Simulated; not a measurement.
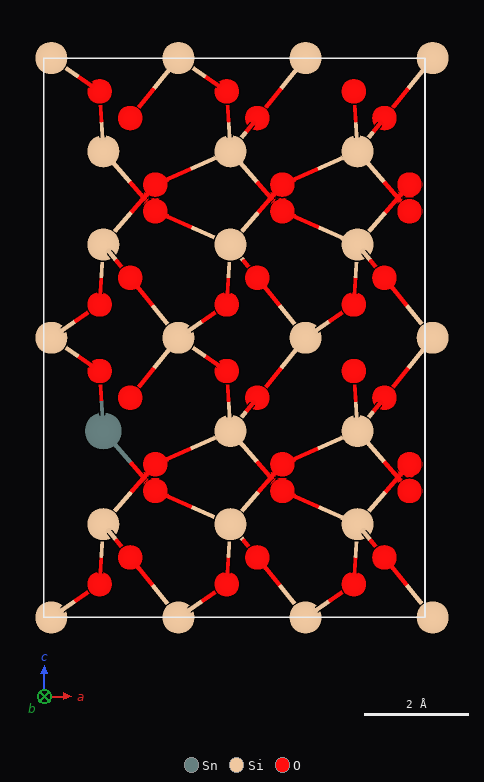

Figure 1. The starting structure (ball-and-stick view of the cell of the calculation, along the b axis). Near neighbours in the crystal (not all of them lie inside the picture): Sn has 4 O at 1.61 Å; Si has 4 O at 1.61 Å; O has 1 Si at 1.61 Å and 1 Sn at 1.61 Å; O has 2 Si at 1.61 Å.

# SnSi₁₇O₃₆: geometry relaxation (part 1 of 4)

SnSi₁₇O₃₆ (defect cell, 54 atoms in the cell), computed with DFT, PBE, plane-wave PAW, default files, scalar-relativistic, frozen cores, no spin polarisation.

The structure derives from an entry of the Crystallography Open Database. It belongs to a series of runs on one base structure; here: Sn on a Si site, charge +0, ions relaxed.

## What the program printed
```
Warning: output.stress: scf.convergence.dr2_threshold = 1e-7 eV (the SCF's general default) is looser than the 5.4e-9 eV advised for a printed stress (1e-10 eV for each atom of the cell: 54). What an SCF threshold leaves in a stress goes as its square root, and in the free energy as the threshold itself, and one threshold admits the most on a small cell: of the crystals measured, under no hybrid functional and no lock of the moments, on runs that ended without the residual-converged pass, on stresses that held no estimate of that error, the worst erred by over 100 MPa in a component at 1e-7 eV an atom and by under 5 at 1e-10. Every solve of this run answers to scf.convergence.dr2_threshold, and the tensor of one is reported: a single SCF on the reported geometry and on this run's grids (its basis.xc_grid and basis.ecutrho_ratio typed), with scf.convergence.dr2_threshold at 5.4e-9 eV or tighter, prints it and tightens no other solve. Else set scf.convergence.dr2_threshold to 5.4e-9 eV or tighter. The threshold is an SCF's pass mark: one that does not reach it within its budget of iterations ends unconverged, or closes short of it on a stop that the run arms, and scf.convergence.dr2_threshold's page says what that costs each kind of run
Sn: output.efg is read without spin–orbit coupling, which moves field gradients at and beside such atoms by some per cent and up to a factor of two; PAW files take it under magnetization.noncollinear and magnetization.spin_orbit
Engine: dft, x86_64-unknown-linux-gnu
Pseudopotentials: kind: paw
Pseudopotential: Sn, paw, valence charge 14, recommended cutoff 420 eV (normal), Sn.paw
Pseudopotential: Si, paw, valence charge 4, recommended cutoff 420 eV (normal), Si.paw
Pseudopotential: O, paw, valence charge 6, recommended cutoff 420 eV (normal), O.paw
Functional definition: PBE
  parameter kappa = 0.804
  parameter beta = 0.06672455060314922
  exchange = pbe_x(kappa = kappa, mu = beta*pi^2/3)
  correlation = pbe_c(beta = beta)
Crystal: 54 atoms, lattice volume = 679.263 Å³
Basis set: ecut = 420 eV, 13303 PW (Γ), exchange–correlation on 120×120×150 points (8 copies of the dense FFT grid, shifted against one another)
Bands: 203, of which v1, the nominal top of the filled ones, is band 149 counted from 1 (148 counted from 0)
Symmetry: 2 space group operations
Space group: C2 (ITA 5), of the structure as read, at distance tolerance 8.8e-5 Å
k-points: 8 of 18 (time reversal used)
Non-local potential: Sn, projectors of the file, l = 0: 2, l = 1: 2, l = 2: 2, l = 3: 2
Non-local potential: Si, projectors of the file, l = 0: 2, l = 1: 2, l = 2: 2
Non-local potential: O, projectors of the file, l = 0: 2, l = 1: 2, l = 2: 1
PAW form: soft (Blöchl's): semilocal exchange-correlation on the pseudo side does not see the compensation charge
PAW one-centre angular grid: Sn, 590 points (default); XC on 64 Gauss nodes
PAW one-centre angular grid: Si, 110 points (default); XC on 64 Gauss nodes
PAW one-centre angular grid: O, 110 points (default); XC on 64 Gauss nodes
Initial density: superposition of atomic densities (neutral atoms: chi_scale 0, normalization atom), corrected by the library's trained network
Initial wavefunctions: pseudopotential atomic-orbital guess
Functional: x = pbe(κ = 0.804, μ = 0.2195149727645171), c = pbe(β = 0.06672455060314922)
SCF iter   1: F=—  HF=-37306.433293 eV  |F-HF|=—  |Δ(HF+E_count)|=         —  Δρ=1.81e-3  dr2=2.87e-2  ethr=1.77e-3  ⟨swp⟩=6.9  Hψ=8037  notcnv=0  defer=194
preconditioner: auto → Resta (q_TF=auto, 2.378 Å⁻¹)  ε∞=3.0  [insulator: Δε(μ)=5.865 eV  Ē_g=17.400 eV  σ=0.010 eV  W_gap=1.00  n_scr=158 (ndim 8)  ℏωp=24.6 eV  f_vac=0.120  D(μ)=0.00/eV (n_scr^D=0)  ε∞_Penn≈3.0]
SCF iter   2: F=—  HF=-37306.435460 eV  |F-HF|=—  |Δ(HF+E_count)|=   2.17e-3  Δρ=9.06e-4  dr2=7.36e-3  ethr=9.63e-6  ⟨swp⟩=3.0  Hψ=2801  notcnv=0  defer=387
SCF iter   3: F=—  HF=-37306.435918 eV  |F-HF|=—  |Δ(HF+E_count)|=   4.58e-4  Δρ=3.73e-4  dr2=1.53e-3  ethr=2.47e-6  ⟨swp⟩=2.6  Hψ=2190  notcnv=0  defer=387
SCF iter   4: F=—  HF=-37306.435811 eV  |F-HF|=—  |Δ(HF+E_count)|=   1.07e-4  Δρ=1.15e-4  dr2=9.51e-5  ethr=5.13e-7  ⟨swp⟩=2.0  Hψ=2139  notcnv=0  defer=387
SCF iter   5: F=—  HF=-37306.435857 eV  |F-HF|=—  |Δ(HF+E_count)|=   4.56e-5  Δρ=6.37e-5  dr2=1.85e-5  ethr=3.19e-8  ⟨swp⟩=2.0  Hψ=2479  notcnv=0  defer=387
SCF iter   6: F=-37306.435857 eV  HF=-37306.435857 eV  |F-HF|=4.01e-7  |Δ(HF+E_count)|=   1.79e-7  Δρ=1.65e-5  dr2=1.56e-6  ethr=3.36e-9  ⟨swp⟩=4.9  Hψ=4997  notcnv=0
SCF 1 converged in 6 iterations: F = -37306.435857 eV  dr2 = 1.56e-6
  greatest PAW one-centre occupation: 0.999 electrons in one spin orbital (limit 2), on the Sn atom at site 0 (counted from 0), in its partial waves of l = 2
relax step   1: F+E_penalty+E_count = -37306.43585700 eV  Δ(F+E_penalty+E_count) = +0.000e0 eV  max|allowed force component| = 1.423e1 eV/Å  Δτ_max = 0.0000 Å  (6 SCF iters, dr2 threshold 1.00e-5 eV, accepted)
Initial density: handed on by an earlier stage of this run
Initial wavefunctions: those handed on with the density
iter 1 solved again at ethr=5.12e-4 eV; its pass at ethr=3.10e-3 eV (dr2=1.53e0 eV) is discarded
SCF iter   1: F=—  HF=-37315.028372 eV  |F-HF|=—  |Δ(HF+E_count)|=         —  Δρ=1.69e-2  dr2=1.54e0  ethr=5.12e-4  ⟨swp⟩=1.0  Hψ=6770  notcnv=0  defer=349
preconditioner: auto → Resta (q_TF=auto, 2.378 Å⁻¹)  ε∞=3.0  [insulator: Δε(μ)=5.698 eV  Ē_g=17.316 eV  σ=0.010 eV  W_gap=1.00  n_scr=158 (ndim 8)  ℏωp=24.6 eV  f_vac=0.114  D(μ)=0.00/eV (n_scr^D=0)  ε∞_Penn≈3.0]
SCF iter   2: F=—  HF=-37314.582647 eV  |F-HF|=—  |Δ(HF+E_count)|=   4.46e-1  Δρ=7.19e-3  dr2=2.55e-1  ethr=5.12e-4  ⟨swp⟩=3.0  Hψ=2508  notcnv=0  defer=349
SCF iter   3: F=—  HF=-37314.518678 eV  |F-HF|=—  |Δ(HF+E_count)|=   6.40e-2  Δρ=2.35e-3  dr2=2.42e-2  ethr=8.56e-5  ⟨swp⟩=3.0  Hψ=2863  notcnv=0  defer=388
SCF iter   4: F=—  HF=-37314.513396 eV  |F-HF|=—  |Δ(HF+E_count)|=   5.28e-3  Δρ=6.45e-4  dr2=1.83e-3  ethr=8.13e-6  ⟨swp⟩=3.1  Hψ=2505  notcnv=0  defer=388
SCF iter   5: F=—  HF=-37314.513869 eV  |F-HF|=—  |Δ(HF+E_count)|=   4.73e-4  Δρ=1.37e-4  dr2=1.50e-4  ethr=6.16e-7  ⟨swp⟩=2.0  Hψ=2055  notcnv=0  defer=388
SCF iter   6: F=-37314.513931 eV  HF=-37314.513937 eV  |F-HF|=6.17e-6  |Δ(HF+E_count)|=   6.86e-5  Δρ=7.08e-5  dr2=2.95e-5  ethr=3.36e-8  ⟨swp⟩=2.1  Hψ=5269  notcnv=0
SCF 2 converged in 6 iterations: F = -37314.513931 eV  dr2 = 2.95e-5
[... from here on the iterations of each SCF are left out, up to the last one ...]
relax step   2: F+E_penalty+E_count = -37314.51393111 eV  Δ(F+E_penalty+E_count) = -8.078e0 eV  max|allowed force component| = 2.903e0 eV/Å  Δτ_max = 0.1953 Å  (6 SCF iters, dr2 threshold 1.00e-4 eV, accepted)
preconditioner: auto → Resta (q_TF=auto, 2.378 Å⁻¹)  ε∞=3.0  [insulator: Δε(μ)=5.266 eV  Ē_g=17.237 eV  σ=0.010 eV  W_gap=1.00  n_scr=158 (ndim 8)  ℏωp=24.6 eV  f_vac=0.109  D(μ)=0.00/eV (n_scr^D=0)  ε∞_Penn≈3.0]
SCF 3 converged in 6 iterations: F = -37315.594544 eV  dr2 = 7.45e-6
relax step   3: F+E_penalty+E_count = -37315.59454355 eV  Δ(F+E_penalty+E_count) = -1.081e0 eV  max|allowed force component| = 1.026e0 eV/Å  Δτ_max = 0.0982 Å  (6 SCF iters, dr2 threshold 1.00e-4 eV, accepted)
preconditioner: auto → Resta (q_TF=auto, 2.378 Å⁻¹)  ε∞=3.1  [insulator: Δε(μ)=4.638 eV  Ē_g=16.891 eV  σ=0.010 eV  W_gap=1.00  n_scr=158 (ndim 8)  ℏωp=24.6 eV  f_vac=0.097  D(μ)=0.00/eV (n_scr^D=0)  ε∞_Penn≈3.1]
SCF 4 converged in 6 iterations: F = -37316.212617 eV  dr2 = 3.55e-5
relax step   4: F+E_penalty+E_count = -37316.21261717 eV  Δ(F+E_penalty+E_count) = -6.181e-1 eV  max|allowed force component| = 5.871e-1 eV/Å  Δτ_max = 0.2000 Å  (6 SCF iters, dr2 threshold 6.58e-5 eV, accepted)
preconditioner: auto → Resta (q_TF=auto, 2.378 Å⁻¹)  ε∞=3.1  [insulator: Δε(μ)=4.635 eV  Ē_g=17.042 eV  σ=0.010 eV  W_gap=1.00  n_scr=158 (ndim 8)  ℏωp=24.6 eV  f_vac=0.096  D(μ)=0.00/eV (n_scr^D=0)  ε∞_Penn≈3.1]
SCF 5 converged in 6 iterations: F = -37316.278427 eV  dr2 = 4.43e-6
relax step   5: F+E_penalty+E_count = -37316.27842734 eV  Δ(F+E_penalty+E_count) = -6.581e-2 eV  max|allowed force component| = 1.795e-1 eV/Å  Δτ_max = 0.0578 Å  (6 SCF iters, dr2 threshold 4.31e-5 eV, accepted)
preconditioner: auto → Resta (q_TF=auto, 2.378 Å⁻¹)  ε∞=3.1  [insulator: Δε(μ)=4.576 eV  Ē_g=17.016 eV  σ=0.010 eV  W_gap=1.00  n_scr=158 (ndim 8)  ℏωp=24.6 eV  f_vac=0.098  D(μ)=0.00/eV (n_scr^D=0)  ε∞_Penn≈3.1]
SCF 6 converged in 7 iterations: F = -37316.323909 eV  dr2 = 8.82e-7
relax step   6: F+E_penalty+E_count = -37316.32390914 eV  Δ(F+E_penalty+E_count) = -4.548e-2 eV  max|allowed force component| = 1.243e-1 eV/Å  Δτ_max = 0.0804 Å  (7 SCF iters, dr2 threshold 3.01e-6 eV, accepted)
preconditioner: auto → Resta (q_TF=auto, 2.378 Å⁻¹)  ε∞=3.1  [insulator: Δε(μ)=4.542 eV  Ē_g=17.019 eV  σ=0.010 eV  W_gap=1.00  n_scr=158 (ndim 8)  ℏωp=24.6 eV  f_vac=0.097  D(μ)=0.00/eV (n_scr^D=0)  ε∞_Penn≈3.1]
SCF 7 converged in 6 iterations: F = -37316.329063 eV  dr2 = 7.68e-7
relax step   7: F+E_penalty+E_count = -37316.32906275 eV  Δ(F+E_penalty+E_count) = -5.154e-3 eV  max|allowed force component| = 1.075e-1 eV/Å  Δτ_max = 0.0302 Å  (6 SCF iters, dr2 threshold 1.44e-6 eV, accepted)
SCF 8 converged in 4 iterations: F = -37316.329853 eV  dr2 = 3.11e-6
relax step   8: F+E_penalty+E_count = -37316.32985278 eV  Δ(F+E_penalty+E_count) = -7.900e-4 eV  max|allowed force component| = 2.533e-2 eV/Å  Δτ_max = 0.0061 Å  (4 SCF iters, dr2 threshold 5.54e-6 eV, accepted)
SCF iter   1: F=—  HF=-37316.331529 eV  |F-HF|=—  |Δ(HF+E_count)|=         —  Δρ=4.37e-4  dr2=7.94e-4  ethr=3.20e-6  ⟨swp⟩=3.1  Hψ=3247  notcnv=0  defer=392
preconditioner: auto → Resta (q_TF=auto, 2.378 Å⁻¹)  ε∞=3.1  [insulator: Δε(μ)=4.538 eV  Ē_g=17.020 eV  σ=0.010 eV  W_gap=1.00  n_scr=158 (ndim 8)  ℏωp=24.6 eV  f_vac=0.097  D(μ)=0.00/eV (n_scr^D=0)  ε∞_Penn≈3.1]
SCF iter   2: F=—  HF=-37316.331348 eV  |F-HF|=—  |Δ(HF+E_count)|=   1.81e-4  Δρ=2.28e-4  dr2=2.26e-4  ethr=2.66e-7  ⟨swp⟩=2.0  Hψ=1912  notcnv=0  defer=392
SCF iter   3: F=—  HF=-37316.331301 eV  |F-HF|=—  |Δ(HF+E_count)|=   4.70e-5  Δρ=7.22e-5  dr2=2.41e-5  ethr=7.58e-8  ⟨swp⟩=2.0  Hψ=2424  notcnv=0  defer=392
SCF iter   4: F=—  HF=-37316.330127 eV  |F-HF|=—  |Δ(HF+E_count)|=   1.17e-3  Δρ=1.90e-5  dr2=1.53e-6  ethr=8.10e-9  ⟨swp⟩=2.0  Hψ=2267  notcnv=0  defer=392
SCF iter   5: F=—  HF=-37316.330127 eV  |F-HF|=—  |Δ(HF+E_count)|=   4.35e-7  Δρ=7.33e-6  dr2=3.25e-7  ethr=5.14e-10  ⟨swp⟩=2.0  Hψ=2252  notcnv=0  defer=392
SCF iter   6: F=-37316.330127 eV  HF=-37316.330127 eV  |F-HF|=1.12e-9  |Δ(HF+E_count)|=  4.22e-10  Δρ=2.72e-6  dr2=4.41e-8  ethr=3.36e-11  ⟨swp⟩=5.0  Hψ=5808  notcnv=0
SCF 9 converged in 6 iterations: F = -37316.330127 eV  dr2 = 4.41e-8
relax step   9: F+E_penalty+E_count = -37316.33012745 eV  Δ(F+E_penalty+E_count) = -2.747e-4 eV  max|allowed force component| = 4.891e-3 eV/Å  Δτ_max = 0.0068 Å  (6 SCF iters, accepted)
```

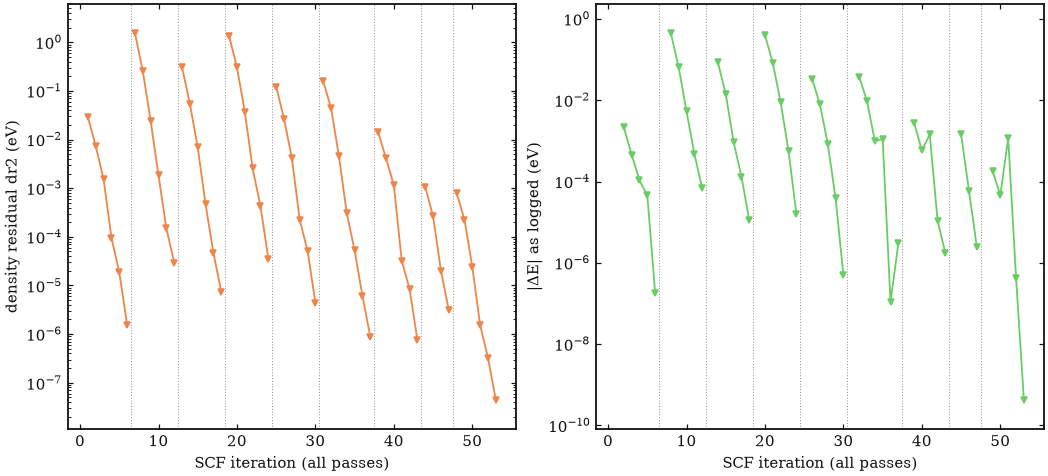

Figure 2. Convergence of the self-consistent field: density residual dr2 and size of the energy change against the SCF iteration. The dotted lines part the SCF passes of the relaxation: geometry steps, rejected trials and re-solves on a re-selected basis. The 9 passes take 4 to 7 iterations each, 53 in all.

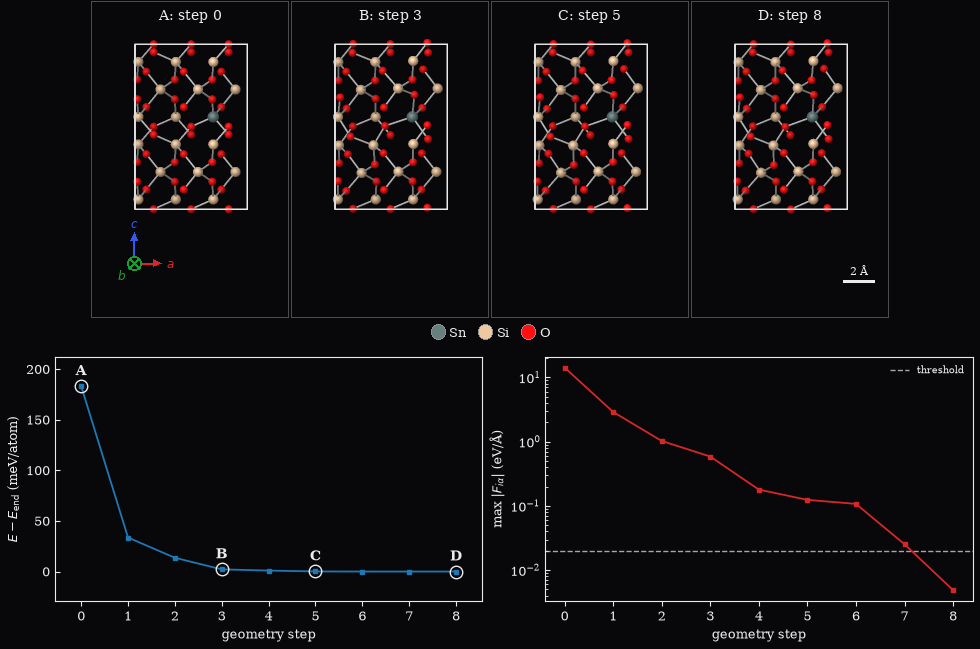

Figure 3. Frames of the relaxation (ball-and-stick view of the cell of the calculation (origin shifted), along the b axis) above the curves, on which the letters mark them (the first geometry is step 0 here and step 1 in the log).

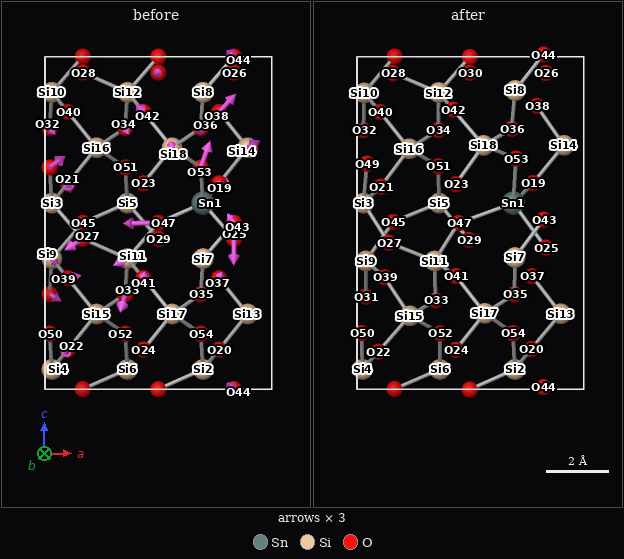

Figure 4. Before (left) and after (right) the relaxation, at one scale (ball-and-stick view of the cell of the calculation (origin shifted), along the b axis). The pink arrows give the displacements, magnified 3 times. The largest moves, 0.41 Å, are those of O19 and O47. By element the largest moves are O 0.41 Å, Si 0.19 Å, Sn 0.11 Å. The lattice vectors keep their values. Among the contacts that change: Sn1–O25 1.613 → 1.930 Å, Sn1–O19 1.607 → 1.921 Å, Si10–O32 1.613 → 1.638 Å, Si10–O40 1.607 → 1.626 Å. Among the angles that change: Sn1–O19–Si14 143.6° → 129.3°, Sn1–O53–Si18 143.6° → 129.6°, Si3–O27–Si11 143.6° → 133.3°. The energy falls by 183 meV per atom in 8 geometry steps. Largest force component: 14 eV/Å at the start, 0.0049 eV/Å at the end. (Atoms are counted from 1 in the order of the input.)

```
NSCF: frozen V_eff on 8 k-points
the band table was solved once a step of the walk had ended and its energy, with any forces and stress, was formed, with the checks that follow a solve (8793 applications of the Hamiltonian). They found nothing against the state; the energy, forces and stress were not computed again (output.eigenvalues in the input reference)
SCF converged after 6 iterations
Free energy (F): -37316.330127 eV
Harris-Foulkes:  -37316.330127 eV  (|F-HF|=1.12e-9)
Internal energy: -37316.330127 eV  (E = F + TS)
E sigma→0 (E₀):  -37316.330127 eV
Fermi energy:    5.168940 eV
--- Per-component energies (eV) ---
  E_band       = -1266.101130
  E_kinetic    = 7374.217600
  E_local      = -18419.232500  (includes V_loc(G=0)·N_el)
  E_nonlocal   = 2107.747349
  E_hartree    = 6862.544508
  E_xc         = -3999.311422
  E_vxc        = -4311.598555  (∫ρ·V_xc dr)
  E_paw        = -18591.696384  (= ΣΔE_a)
  E_vpaw       = -1742.415531  (= ΣTr[D̂ρ^β])
  E_aug_tail   = 0.092601  (compensation charges beyond the density's cutoff)
  E_ewald      = -12650.691880
  E_smearing   = -0.000000  (= −TS)
  E_closure    = -0.000000  (closes the sum)
  Σ components = -37316.330127   (vs F -37316.330127, Δ=0.00e0)
--- Forces (eV/Å), atoms counted from 1 ---
  atom   1  Sn     0.00105317    -0.00000000     0.00000000
  atom   2  Si     0.00218365    -0.00000000     0.00000000
  atom   3  Si    -0.00067418    -0.00000000     0.00000000
  atom   4  Si    -0.00127541     0.00000000     0.00000000
  atom   5  Si    -0.00374672     0.00000000     0.00000000
  atom   6  Si    -0.00420526     0.00000000     0.00000000
  atom   7  Si     0.00326709     0.00489053     0.00332531
  atom   8  Si     0.00015547     0.00166394     0.00021378
  atom   9  Si     0.00011962    -0.00072701     0.00062905
  atom  10  Si    -0.00145869     0.00077401     0.00091058
  atom  11  Si     0.00096813    -0.00078534     0.00439602
  atom  12  Si     0.00212083    -0.00008912    -0.00048507
  atom  13  Si     0.00212083     0.00008912     0.00048507
  atom  14  Si     0.00096813     0.00078534    -0.00439602
  atom  15  Si     0.00015547    -0.00166394    -0.00021378
  atom  16  Si     0.00326709    -0.00489053    -0.00332531
  atom  17  Si    -0.00145869    -0.00077401    -0.00091058
  atom  18  Si     0.00011962     0.00072701    -0.00062905
  atom  19  O     -0.00169796    -0.00314733    -0.00226394
  atom  20  O     -0.00058711     0.00006628     0.00053714
  atom  21  O      0.00057295     0.00346411     0.00291511
  atom  22  O     -0.00060485    -0.00024813    -0.00001615
  atom  23  O      0.00084483    -0.00145416    -0.00086941
  atom  24  O      0.00071465    -0.00011029    -0.00054459
  atom  25  O     -0.00150464     0.00193520    -0.00162652
  atom  26  O     -0.00082746     0.00046147     0.00037489
  atom  27  O     -0.00015042     0.00135408    -0.00178197
  atom  28  O     -0.00051933     0.00061860     0.00082856
  atom  29  O      0.00025597    -0.00100380     0.00080379
  atom  30  O     -0.00013832    -0.00047061     0.00034136
  atom  31  O     -0.00047675    -0.00033475    -0.00106955
  atom  32  O      0.00122086     0.00043840     0.00175223
  atom  33  O     -0.00241079     0.00058187    -0.00200481
  atom  34  O     -0.00183269     0.00023514    -0.00021439
  atom  35  O      0.00193460    -0.00036751     0.00006973
  atom  36  O      0.00333071    -0.00158870     0.00269919
  atom  37  O     -0.00183269    -0.00023514     0.00021439
  atom  38  O     -0.00241079    -0.00058187     0.00200481
  atom  39  O      0.00333071     0.00158870    -0.00269919
  atom  40  O      0.00193460     0.00036751    -0.00006973
  atom  41  O      0.00122086    -0.00043840    -0.00175223
  atom  42  O     -0.00047675     0.00033475     0.00106955
  atom  43  O      0.00057295    -0.00346411    -0.00291511
  atom  44  O     -0.00060485     0.00024813     0.00001615
  atom  45  O      0.00084483     0.00145416     0.00086941
  atom  46  O      0.00071465     0.00011029     0.00054459
  atom  47  O     -0.00169796     0.00314733     0.00226394
  atom  48  O     -0.00058711    -0.00006628    -0.00053714
  atom  49  O     -0.00015042    -0.00135408     0.00178197
  atom  50  O     -0.00051933    -0.00061860    -0.00082856
  atom  51  O      0.00025597     0.00100380    -0.00080379
  atom  52  O     -0.00013832     0.00047061    -0.00034136
  atom  53  O     -0.00150464    -0.00193520     0.00162652
  atom  54  O     -0.00082746    -0.00046147    -0.00037489
  max |Σ_I F_I| component: 7.14e-5 eV/Å
--- Stress (GPa, compression-positive) ---
        2.202594      -0.000000       0.000000
       -0.000000       3.723319      -0.078727
        0.000000      -0.078716       3.384022
  P = ⅓ Tr σ = 3.1033 GPa (31.033 kbar)
```

The run behind this (54 atoms in its input) took 2.5 min of wall time on 4 threads of AMD EPYC 9R14 (Zen 4), with a peak memory of 3.4 GiB. Command: `dft run input.yaml --threads 4 --pin off --max-ram 8192MiB --backend cpu --events-out ev --progress --plain --runs-dir out`. The host was shared, so the time is rough. The program was a development build.
